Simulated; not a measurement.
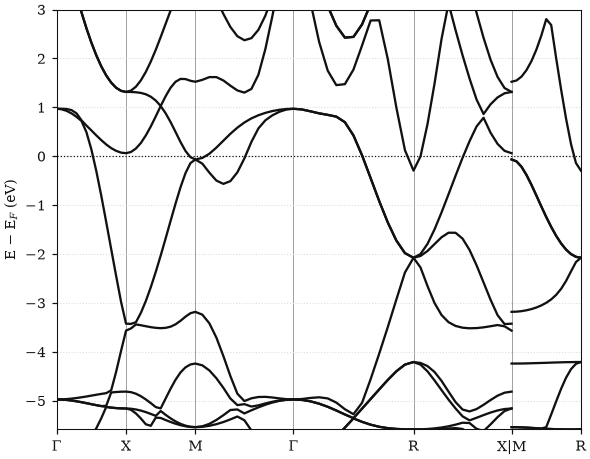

Band structure. Energies are counted from the Fermi level.

Q: What lattice type does the k path imply?

A: A simple cubic lattice: the path Γ–X–M–Γ–R–X|M–R runs through the special points of its Brillouin zone.

Structure: CsCl-type YAu, space group Pm-3m (No. 221), 2 atoms in the cell; cubic a = 3.559 Å.

Method: r2SCAN, built-in PAW, no spin polarisation, no spin-orbit coupling, 4×4×4 k mesh, 500 eV cutoff, Fermi-Dirac smearing of 0.05 eV.

Q: Metal, semiconductor or insulator?

A: A metal: 3 bands cross the Fermi level along this path.

The k mesh is coarse (spacing up to 0.44 Å⁻¹), so the values aren't converged. Spin-orbit coupling is left out, which matters for Au. The PAW data sets were made with another functional.

Timing: the r2SCAN band structure behind this (2 atoms in its input) took 2.3 s on 2 threads of Arm Neoverse V2, with a peak memory of 0.37 GiB. The host was shared, and the program was a development build.
